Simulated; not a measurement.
# Li5SbO5 (C2/m): Sb_i (4-fold void), q = 0

One charge state (0) of a self-interstitial in Li5SbO5 (C2/m), run in a cell of 88 host atoms with 1 Sb put in.

Calculated with an electronic-structure code; plane-wave PAW DFT, PBEsol; relaxation and single points of a defect supercell.

## (1) The structure

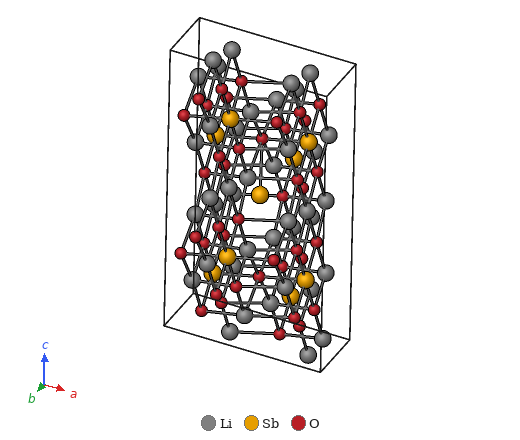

Start, viewed slightly off an axis; lithium grey, antimony orange, oxygen red.

The cell holds 89 atoms: 40 Li, 9 Sb and 40 O. Its edges and angles: a = 10.478 Å, b = 10.478 Å, c = 11.601 Å, α = 107.4°, β = 107.4°, γ = 45.2°. It derives from Li5SbO5 (space group C2/m). Nearest the centre at fractional (0.243, 0.243, 0.294): Sb89 at 0.00 Å, Li1 at 2.08 Å, Li3 at 2.08 Å, Li24 at 2.09 Å, Li46 at 2.09 Å, O19 at 2.35 Å, Li4 at 2.59 Å, O53 at 2.60 Å.

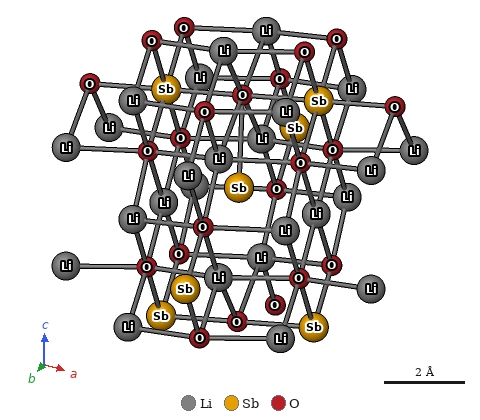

The atoms within 5 Å of the centre.

The host's dielectric constants go in as inputs: (3.28, 3.42, 3.24) for the electrons alone, principal values (10.17, 11.71, 14.19) with the ions, from a response run on this crystal (DFPT, PBEsol) at that run's own cell.

The cell's shortest repeat is 8.1 Å.

The total moment is held at 1 μB.

## (2) Relaxing the atoms, PBEsol

Each atom starts 0.05 Å or so off its site in a random direction: a symmetric start keeps its symmetry, and would miss off-centre moves and Jahn–Teller distortions. Forces are taken at one point at (¼, ¼, ¼). The electron count is odd, so at least one spin is unpaired; this run locks the moment at 1 μB.

q0_M1.relax/input.yaml

```yaml
crystal:
  lattice:
    - [9.67252098, -4.02857631, -0.00426999]
    - [9.67252098, 4.02857631, -0.00426999]
    - [-3.76185093, 0.0, 10.97365032]
  atoms:
    - { symbol: Li, position: [0.14416166, 0.14416166, 0.32854629] }
    - { symbol: Li, position: [0.0, 0.0, 0.25] }
    - { symbol: Li, position: [0.34427385, 0.34427385, 0.43001391] }
    - { symbol: Li, position: [0.15572615, 0.15572615, 0.06998609] }
    - { symbol: Li, position: [0.35583834, 0.35583834, 0.17145371] }
    - { symbol: Sb, position: [0.0, 0.0, 0.0] }
    - { symbol: O, position: [0.07251339, 0.07251339, 0.41288109] }
    - { symbol: O, position: [0.25, 0.25, 0.0] }
    - { symbol: O, position: [0.42104472, 0.42104472, 0.34073076] }
    - { symbol: O, position: [0.07895528, 0.07895528, 0.15926924] }
    - { symbol: O, position: [0.42748661, 0.42748661, 0.08711891] }
    - { symbol: Li, position: [0.14416166, 0.14416166, 0.82854629] }
    - { symbol: Li, position: [0.0, 0.0, 0.75] }
    - { symbol: Li, position: [0.34427385, 0.34427385, 0.93001391] }
    - { symbol: Li, position: [0.15572615, 0.15572615, 0.56998609] }
    - { symbol: Li, position: [0.35583834, 0.35583834, 0.67145371] }
    - { symbol: Sb, position: [0.0, 0.0, 0.5] }
    - { symbol: O, position: [0.07251339, 0.07251339, 0.91288109] }
    - { symbol: O, position: [0.25, 0.25, 0.5] }
    - { symbol: O, position: [0.42104472, 0.42104472, 0.84073076] }
    - { symbol: O, position: [0.07895528, 0.07895528, 0.65926924] }
    - { symbol: O, position: [0.42748661, 0.42748661, 0.58711891] }
    - { symbol: Li, position: [0.14416166, 0.64416166, 0.32854629] }
    - { symbol: Li, position: [0.0, 0.5, 0.25] }
    - { symbol: Li, position: [0.34427385, 0.84427385, 0.43001391] }
    - { symbol: Li, position: [0.15572615, 0.65572615, 0.06998609] }
    - { symbol: Li, position: [0.35583834, 0.85583834, 0.17145371] }
    - { symbol: Sb, position: [0.0, 0.5, 0.0] }
    - { symbol: O, position: [0.07251339, 0.57251339, 0.41288109] }
    - { symbol: O, position: [0.25, 0.75, 0.0] }
    - { symbol: O, position: [0.42104472, 0.92104472, 0.34073076] }
    - { symbol: O, position: [0.07895528, 0.57895528, 0.15926924] }
    - { symbol: O, position: [0.42748661, 0.92748661, 0.08711891] }
    - { symbol: Li, position: [0.14416166, 0.64416166, 0.82854629] }
    - { symbol: Li, position: [0.0, 0.5, 0.75] }
    - { symbol: Li, position: [0.34427385, 0.84427385, 0.93001391] }
    - { symbol: Li, position: [0.15572615, 0.65572615, 0.56998609] }
    - { symbol: Li, position: [0.35583834, 0.85583834, 0.67145371] }
    - { symbol: Sb, position: [0.0, 0.5, 0.5] }
    - { symbol: O, position: [0.07251339, 0.57251339, 0.91288109] }
    - { symbol: O, position: [0.25, 0.75, 0.5] }
    - { symbol: O, position: [0.42104472, 0.92104472, 0.84073076] }
    - { symbol: O, position: [0.07895528, 0.57895528, 0.65926924] }
    - { symbol: O, position: [0.42748661, 0.92748661, 0.58711891] }
    - { symbol: Li, position: [0.64416166, 0.14416166, 0.32854629] }
    - { symbol: Li, position: [0.5, 0.0, 0.25] }
    - { symbol: Li, position: [0.84427385, 0.34427385, 0.43001391] }
    - { symbol: Li, position: [0.65572615, 0.15572615, 0.06998609] }
    - { symbol: Li, position: [0.85583834, 0.35583834, 0.17145371] }
    - { symbol: Sb, position: [0.5, 0.0, 0.0] }
    - { symbol: O, position: [0.57251339, 0.07251339, 0.41288109] }
    - { symbol: O, position: [0.75, 0.25, 0.0] }
    - { symbol: O, position: [0.92104472, 0.42104472, 0.34073076] }
    - { symbol: O, position: [0.57895528, 0.07895528, 0.15926924] }
    - { symbol: O, position: [0.92748661, 0.42748661, 0.08711891] }
    - { symbol: Li, position: [0.64416166, 0.14416166, 0.82854629] }
    - { symbol: Li, position: [0.5, 0.0, 0.75] }
    - { symbol: Li, position: [0.84427385, 0.34427385, 0.93001391] }
    - { symbol: Li, position: [0.65572615, 0.15572615, 0.56998609] }
    - { symbol: Li, position: [0.85583834, 0.35583834, 0.67145371] }
    - { symbol: Sb, position: [0.5, 0.0, 0.5] }
    - { symbol: O, position: [0.57251339, 0.07251339, 0.91288109] }
    - { symbol: O, position: [0.75, 0.25, 0.5] }
    - { symbol: O, position: [0.92104472, 0.42104472, 0.84073076] }
    - { symbol: O, position: [0.57895528, 0.07895528, 0.65926924] }
    - { symbol: O, position: [0.92748661, 0.42748661, 0.58711891] }
    - { symbol: Li, position: [0.64416166, 0.64416166, 0.32854629] }
    - { symbol: Li, position: [0.5, 0.5, 0.25] }
    - { symbol: Li, position: [0.84427385, 0.84427385, 0.43001391] }
    - { symbol: Li, position: [0.65572615, 0.65572615, 0.06998609] }
    - { symbol: Li, position: [0.85583834, 0.85583834, 0.17145371] }
    - { symbol: Sb, position: [0.5, 0.5, 0.0] }
    - { symbol: O, position: [0.57251339, 0.57251339, 0.41288109] }
    - { symbol: O, position: [0.75, 0.75, 0.0] }
    - { symbol: O, position: [0.92104472, 0.92104472, 0.34073076] }
    - { symbol: O, position: [0.57895528, 0.57895528, 0.15926924] }
    - { symbol: O, position: [0.92748661, 0.92748661, 0.08711891] }
    - { symbol: Li, position: [0.64416166, 0.64416166, 0.82854629] }
    - { symbol: Li, position: [0.5, 0.5, 0.75] }
    - { symbol: Li, position: [0.84427385, 0.84427385, 0.93001391] }
    - { symbol: Li, position: [0.65572615, 0.65572615, 0.56998609] }
    - { symbol: Li, position: [0.85583834, 0.85583834, 0.67145371] }
    - { symbol: Sb, position: [0.5, 0.5, 0.5] }
    - { symbol: O, position: [0.57251339, 0.57251339, 0.91288109] }
    - { symbol: O, position: [0.75, 0.75, 0.5] }
    - { symbol: O, position: [0.92104472, 0.92104472, 0.84073076] }
    - { symbol: O, position: [0.57895528, 0.57895528, 0.65926924] }
    - { symbol: O, position: [0.92748661, 0.92748661, 0.58711891] }
    - { symbol: Sb, position: [0.242796, 0.242796, 0.293623] }
  host:
    repeats: [2, 2, 2]
    atoms:
      - { symbol: Li, position: [0.28832333, 0.28832333, 0.65709259] }
      - { symbol: Li, position: [0.0, 0.0, 0.5] }
      # ... 9 more atoms of the perfect host
basis:
  ecutwfc: 420
  xc_grid: 2
hamiltonian:
  xc: pbesol
kpoints:
  mp_grid: { grid: [1, 1, 1], shift: [0.25, 0.25, 0.25] }
magnetization:
  spin_polarized: true
  initial_magnetization: 1
  spin_locking: { lock_magnetization: hard }
scf:
  occupations: { method: fixed }
  max_iter: 80
output:
  forces: true
  charged_corrections:
    epsilon: [3.28, 3.42, 3.24]
    static_epsilon: [[14.06, 0.0, 0.71], [0.0, 11.71, 0.0], [0.71, 0.0, 10.3]]
    defect_position: [0.242796, 0.242796, 0.293623]
relax:
  f_tol: 0.02
  max_steps: 80
  random_displacement: { amplitude: 0.05, seed: 3334 }
checkpoint:
  write: "../q0_M1.relax.run"
  compress: false
  write_wavefunctions: true
  write_every: 100000
```

Command:

```
> dft run input.yaml --threads 4 --pin off --max-ram 7536MiB --backend cpu --events-out ev --progress --plain --runs-dir out
```

Numbers of over 12 decimals in the logs are rounded to 6 here.

The log of the run:

```text
[... repeated set-up lines and file paths are left out, and long positions are rounded to six places ...]
Engine: dft, aarch64-unknown-linux-gnu
Pseudopotentials: kind: paw
Pseudopotential: Li, paw, valence charge 3, recommended cutoff 420 eV (normal), Li.paw
Pseudopotential: Sb, paw, valence charge 15, recommended cutoff 420 eV (normal), Sb.paw
Pseudopotential: O, paw, valence charge 6, recommended cutoff 420 eV (normal), O.paw
Functional definition: PBEsol
  exchange = pbesol_x
  correlation = pbesol_c
Crystal: 89 atoms, lattice volume = 855.080 Å³
Basis set: ecut = 420 eV, 16739 PW (Γ), exchange–correlation on 144×144×160 points (8 copies of the dense FFT grid, shifted against one another)
Bands: 337, of which v1, the nominal top of the filled ones, is band 248 counted from 1 (247 counted from 0)
Symmetry: 1 space group operations
k-points: 1
Non-local potential: Li, projectors of the file, l = 0: 3, l = 1: 2, l = 2: 1
Non-local potential: Sb, projectors of the file, l = 0: 2, l = 1: 2, l = 2: 2, l = 3: 2
Non-local potential: O, projectors of the file, l = 0: 2, l = 1: 2, l = 2: 1
PAW form: soft (Blöchl's): semilocal exchange-correlation on the pseudo side does not see the compensation charge
PAW frozen core: Sb, regenerated for the run's functional, and the local potential with it (the file was generated under x = pbe(κ = 0.804, μ = 0.219515), c = pbe(β = 0.066725))
PAW frozen core: O, regenerated for the run's functional, and the local potential with it (the file was generated under x = pbe(κ = 0.804, μ = 0.219515), c = pbe(β = 0.066725))
PAW one-centre angular grid: Li, 110 points (default); XC on 64 Gauss nodes
PAW one-centre angular grid: Sb, 590 points (default); XC on 64 Gauss nodes
PAW one-centre angular grid: O, 110 points (default); XC on 64 Gauss nodes
Initial density: superposition of atomic densities (chi_scale 0.1, normalization cell, long waves kept (reshape's long-wave potential 0.41 eV rms))
Starting moments: Σ|m| = 1 μB on 89 of 89 sites
Initial wavefunctions: pseudopotential atomic-orbital guess
Functional: x = pbesol(κ = 0.804, μ = 0.123457), c = pbesol(β = 0.046)
SCF iter   1: F=—  HF=-88303.299197 eV  |F-HF|=—  |Δ(HF+E_count)|=         —  Δρ=3.94e-2 (↑3.90e-2 ↓3.94e-2)  dr2=7.71e1  dr2_m=1.03e-1  M=1.000 μB ∫|m|=1.028 μB  β_m=0.30  ethr=3.10e-3  ⟨swp⟩=4.0  Hψ=1960  notcnv=0  defer=174
preconditioner: auto → Resta (q_TF=auto, 2.491 Å⁻¹)  ε∞=3.2  [insulator: Δε(μ)=0.034 eV  Ē_g=15.497 eV  n_scr=214 (ndim 8)  ℏωp=22.9 eV  f_vac=0.000  ε∞_Penn≈3.2]
spin=Collinear: Resta preconditioning applied to the charge; magnetization (m = ρ↑ − ρ↓) channel mixes plain (no charge-response kernel on spin).
SCF iter   2: F=—  HF=-88289.329279 eV  |F-HF|=—  |Δ(HF+E_count)|=    1.40e1  Δρ=2.59e-2 (↑2.55e-2 ↓2.59e-2)  dr2=2.63e1  dr2_m=8.95e-2  M=1.000 μB ∫|m|=1.053 μB  β_m=0.48  ethr=3.10e-3  ⟨swp⟩=3.0  Hψ=1321  notcnv=0  defer=172
SCF iter   3: F=—  HF=-88282.432705 eV  |F-HF|=—  |Δ(HF+E_count)|=    6.90e0  Δρ=1.13e-2 (↑1.13e-2 ↓1.13e-2)  dr2=5.14e0  dr2_m=9.80e-3  M=1.000 μB ∫|m|=1.077 μB  β_m=0.49  ethr=3.10e-3  ⟨swp⟩=3.0  Hψ=1037  notcnv=0  defer=170
SCF iter   4: F=—  HF=-88281.422183 eV  |F-HF|=—  |Δ(HF+E_count)|=    1.01e0  Δρ=3.65e-3 (↑3.42e-3 ↓3.65e-3)  dr2=7.72e-1  dr2_m=5.38e-3  M=1.000 μB ∫|m|=1.226 μB  β_m=0.60  ethr=1.04e-3  ⟨swp⟩=3.0  Hψ=717  notcnv=0  defer=173
SCF iter   5: F=—  HF=-88281.415143 eV  |F-HF|=—  |Δ(HF+E_count)|=   7.04e-3  Δρ=2.42e-3 (↑2.42e-3 ↓2.42e-3)  dr2=3.49e-1  dr2_m=1.10e-3  M=1.000 μB ∫|m|=1.141 μB  β_m=0.63  ethr=1.56e-4  ⟨swp⟩=3.0  Hψ=753  notcnv=0  defer=175
SCF iter   6: F=—  HF=-88281.407120 eV  |F-HF|=—  |Δ(HF+E_count)|=   8.02e-3  Δρ=1.16e-3 (↑1.06e-3 ↓1.16e-3)  dr2=5.94e-2  dr2_m=6.32e-4  M=1.000 μB ∫|m|=1.206 μB  β_m=0.68  ethr=7.05e-5  ⟨swp⟩=3.0  Hψ=1029  notcnv=0  defer=175
SCF iter   7: F=—  HF=-88281.423254 eV  |F-HF|=—  |Δ(HF+E_count)|=   1.61e-2  Δρ=1.01e-3 (↑1.01e-3 ↓6.69e-4)  dr2=2.47e-2  dr2_m=8.95e-4  M=1.000 μB ∫|m|=1.242 μB  β_m=0.62  ethr=1.20e-5  ⟨swp⟩=3.0  Hψ=837  notcnv=0  defer=175
SCF iter   8: F=—  HF=-88281.427033 eV  |F-HF|=—  |Δ(HF+E_count)|=   3.78e-3  Δρ=4.99e-4 (↑3.43e-4 ↓4.99e-4)  dr2=2.96e-3  dr2_m=8.51e-4  M=1.000 μB ∫|m|=1.269 μB  β_m=0.72  ethr=4.98e-6  ⟨swp⟩=2.5  Hψ=835  notcnv=0  defer=175
SCF iter   9: F=—  HF=-88281.431263 eV  |F-HF|=—  |Δ(HF+E_count)|=   4.23e-3  Δρ=5.16e-4 (↑5.16e-4 ↓3.58e-4)  dr2=1.94e-3  dr2_m=1.15e-3  M=1.000 μB ∫|m|=1.330 μB  β_m=0.86  ethr=5.97e-7  ⟨swp⟩=3.0  Hψ=1082  notcnv=0  defer=175
SCF iter  10: F=—  HF=-88281.436085 eV  |F-HF|=—  |Δ(HF+E_count)|=   4.82e-3  Δρ=4.69e-4 (↑3.81e-4 ↓4.69e-4)  dr2=1.67e-3  dr2_m=1.05e-3  M=1.000 μB ∫|m|=1.409 μB  β_m=0.93  ethr=3.92e-7  ⟨swp⟩=3.0  Hψ=1325  notcnv=0  defer=175
SCF iter  11: F=—  HF=-88281.438737 eV  |F-HF|=—  |Δ(HF+E_count)|=   2.65e-3  Δρ=3.80e-4 (↑3.80e-4 ↓3.18e-4)  dr2=1.22e-3  dr2_m=7.23e-4  M=1.000 μB ∫|m|=1.462 μB  β_m=0.96  ethr=3.37e-7  ⟨swp⟩=3.0  Hψ=1323  notcnv=0  defer=175
SCF iter  12: F=—  HF=-88281.441077 eV  |F-HF|=—  |Δ(HF+E_count)|=   2.34e-3  Δρ=2.18e-4 (↑2.18e-4 ↓2.04e-4)  dr2=7.63e-4  dr2_m=1.86e-4  M=1.000 μB ∫|m|=1.519 μB  β_m=0.98  ethr=2.46e-7  ⟨swp⟩=3.0  Hψ=1244  notcnv=0  defer=175
[...]
relax step   1: F+E_penalty+E_count = -88281.44152350 eV  Δ(F+E_penalty+E_count) = +0.000e0 eV  max|allowed force component| = 5.332e0 eV/Å  Δτ_max = 0.0000 Å  (18 SCF iters, dr2 threshold 1.00e-5 eV, accepted)
[...]
relax step   2: F+E_penalty+E_count = -88284.92374250 eV  Δ(F+E_penalty+E_count) = -3.482e0 eV  max|allowed force component| = 2.337e0 eV/Å  Δτ_max = 0.1948 Å  (11 SCF iters, dr2 threshold 1.00e-4 eV, accepted)
relax step   3: F+E_penalty+E_count = -88286.32897258 eV  Δ(F+E_penalty+E_count) = -1.405e0 eV  max|allowed force component| = 4.022e-1 eV/Å  Δτ_max = 0.1945 Å  (11 SCF iters, dr2 threshold 1.00e-4 eV, accepted)
relax step   4: F+E_penalty+E_count = -88286.89391813 eV  Δ(F+E_penalty+E_count) = -5.649e-1 eV  max|allowed force component| = 5.254e-1 eV/Å  Δτ_max = 0.2000 Å  (9 SCF iters, dr2 threshold 1.01e-5 eV, accepted)
relax step   5: F+E_penalty+E_count = -88287.11157011 eV  Δ(F+E_penalty+E_count) = -2.177e-1 eV  max|allowed force component| = 2.845e-1 eV/Å  Δτ_max = 0.1950 Å  (7 SCF iters, dr2 threshold 1.73e-5 eV, accepted)
relax step   6: F+E_penalty+E_count = -88287.21048234 eV  Δ(F+E_penalty+E_count) = -9.891e-2 eV  max|allowed force component| = 2.196e-1 eV/Å  Δτ_max = 0.2000 Å  (7 SCF iters, dr2 threshold 2.37e-5 eV, accepted)
relax step   7: F+E_penalty+E_count = -88287.23918909 eV  Δ(F+E_penalty+E_count) = -2.871e-2 eV  max|allowed force component| = 1.364e-1 eV/Å  Δτ_max = 0.0483 Å  (6 SCF iters, dr2 threshold 1.41e-5 eV, accepted)
relax step   8: F+E_penalty+E_count = -88287.24647080 eV  Δ(F+E_penalty+E_count) = -7.282e-3 eV  max|allowed force component| = 1.238e-1 eV/Å  Δτ_max = 0.1363 Å  (7 SCF iters, dr2 threshold 7.18e-6 eV, accepted)
relax step   9: F+E_penalty+E_count = -88287.24995994 eV  Δ(F+E_penalty+E_count) = -3.489e-3 eV  max|allowed force component| = 1.878e-1 eV/Å  Δτ_max = 0.1540 Å  (7 SCF iters, dr2 threshold 5.91e-6 eV, accepted)
relax step  10: F+E_penalty+E_count = -88287.27021911 eV  Δ(F+E_penalty+E_count) = -2.026e-2 eV  max|allowed force component| = 1.920e-2 eV/Å  Δτ_max = 0.0577 Å  (5 SCF iters, dr2 threshold 2.91e-5 eV, accepted)
[...]
relax step  11: F+E_penalty+E_count = -88287.27022997 eV  Δ(F+E_penalty+E_count) = -1.086e-5 eV  max|allowed force component| = 1.937e-2 eV/Å  Δτ_max = 0.0000 Å  (5 SCF iters, accepted)
NSCF: frozen V_eff on 1 k-points
the band table was solved once a step of the walk had ended and its energy, with any forces and stress, was formed, with the checks that follow a solve (3126 applications of the Hamiltonian). They found nothing against the state; [...]
SCF converged after 5 iterations
Magnetization: 1.0000 μB (248.0000 up, 247.0000 down)
Absolute magnetization: 1.0972 μB (∫|ρ↑−ρ↓|, with the PAW one-centre terms)
Spin contamination: 0.0027 ħ² per cell (⟨S²⟩ above its minimum at these occupations)
Per-site moments (μB) at R_I (Å): [(-0.000449076, 0.768787), (-2.341851236983477e-5, 0.815031), (-0.000463501, 0.784938), [... 86 left out ...]
Free energy (F): -88287.270230 eV
Harris-Foulkes:  -88287.270230 eV  (|F-HF|=1.60e-8)
Internal energy: -88287.270230 eV  (E = F + TS)
E sigma→0 (E₀):  -88287.270230 eV
Fermi energy:    8.023007 (↑ 7.867672, ↓ 8.023007) eV
--- Per-component energies (eV) ---
  E_band       = -5070.068985
  E_kinetic    = 9859.740320
  E_local      = -36724.534099  (includes V_loc(G=0)·N_el)
  E_nonlocal   = 3967.991275
  E_hartree    = 14765.099917
  E_xc         = -4624.947957
  E_vxc        = -5228.278666  (∫ρ·V_xc dr)
  E_paw        = -47456.809943  (= ΣΔE_a)
  E_vpaw       = -6475.288780  (= ΣTr[D̂ρ^β])
  E_aug_tail   = 0.098341  (compensation charges beyond the density's cutoff)
  E_ewald      = -28078.306313
  E_core_change = 4.398229  (= ΣΔE_core)
  E_smearing   = -0.000000  (= −TS)
  E_closure    = 0.000000  (closes the sum)
  Σ components = -88287.270230   (vs F -88287.270230, Δ=0.00e0)
--- Forces (eV/Å), atoms counted from 1 ---
  atom   1  Li    -0.00064854     0.00214842     0.00202113
  atom   2  Li    -0.00291804    -0.00040352     0.00318628
  atom   3  Li    -0.00197824    -0.00237622    -0.00182558
  atom   4  Li     0.01561690     0.01110642     0.00760617
  [... 14 atoms left out ...]
  atom  19  O      0.00281403    -0.00101856    -0.00840643
  [... 4 atoms left out ...]
  atom  24  Li     0.00189508     0.00606583    -0.00203015
  [... 4 atoms left out ...]
  atom  29  O     -0.00631065    -0.00987419    -0.00433376
  [... 1 atom left out ...]
  atom  31  O     -0.00126761     0.00052614     0.00337602
  [... 14 atoms left out ...]
  atom  46  Li    -0.00486687     0.01017653     0.00087643
  [... 6 atoms left out ...]
  atom  53  O     -0.00610130    -0.01479696    -0.00320336
  [... 35 atoms left out ...]
  atom  89  Sb     0.00136543     0.00801307    -0.00514183
  max |Σ_I F_I| component: 4.85e-5 eV/Å
--- Band table (eV) ---
  k-point 0 ↑: bands = ["-37.3007", "-37.2402", "-37.0120", "-37.0071", [... 329 left out ...] "17.6807", "17.7440", "17.9085", "17.9950"]
  k-point 0 ↓: bands = ["-37.2730", "-37.2157", "-37.0120", "-37.0072", [... 329 left out ...] "17.7032", "17.7838", "17.9174", "18.0250"]
--- Relaxed structure (11 steps of the walk, 11 accepted, 0 SCFs on fresh bases) ---
  F+E_penalty+E_count = -88287.27022997 eV   max|allowed force component| = 1.937e-2 eV/Å
  atoms:
    - { symbol: Li, position: [0.146852, 0.131568, 0.325577] }
    - { symbol: Li, position: [-4.661970070621996e-5, -0.002147, 0.248077] }
    - { symbol: Li, position: [0.378054, 0.331053, 0.437853] }
    - { symbol: Li, position: [0.170773, 0.117945, 0.061901] }
    [... 14 atoms left out ...]
    - { symbol: O, position: [0.247587, 0.253306, 0.463172] }
    [... 4 atoms left out ...]
    - { symbol: Li, position: [-0.070420, 0.569026, 0.250575] }
    [... 4 atoms left out ...]
    - { symbol: O, position: [0.033720, 0.611879, 0.416774] }
    [... 1 atom left out ...]
    - { symbol: O, position: [0.448599, 0.895849, 0.345567] }
    [... 14 atoms left out ...]
    - { symbol: Li, position: [0.548993, -0.049057, 0.249866] }
    [... 6 atoms left out ...]
    - { symbol: O, position: [0.889426, 0.452159, 0.345159] }
    [... 35 atoms left out ...]
    - { symbol: Sb, position: [0.237336, 0.261578, 0.249590] }
```

Wall time 6.9 min (4 threads of Arm Neoverse V1, shared host); peak memory 3.3 GiB.

(Continued in part 2 of 2.)

[Logs are printed without paths, hosts, clocks, repeated set-up lines and the standing remarks that a program may print on its own settings, such as how far it seeks lower states.]

[Hosts, paths, dates, database ids (printed as entryN), source tags and the programs' standing remarks are cut or masked in the printed files.]

[A defect's name tells the site on which it was built; relaxed atoms can leave that site.]

[For some hosts the program warned that the k-mesh of the response run may be too coarse for force constants and the static dielectric constant; such warnings are not shown here.]
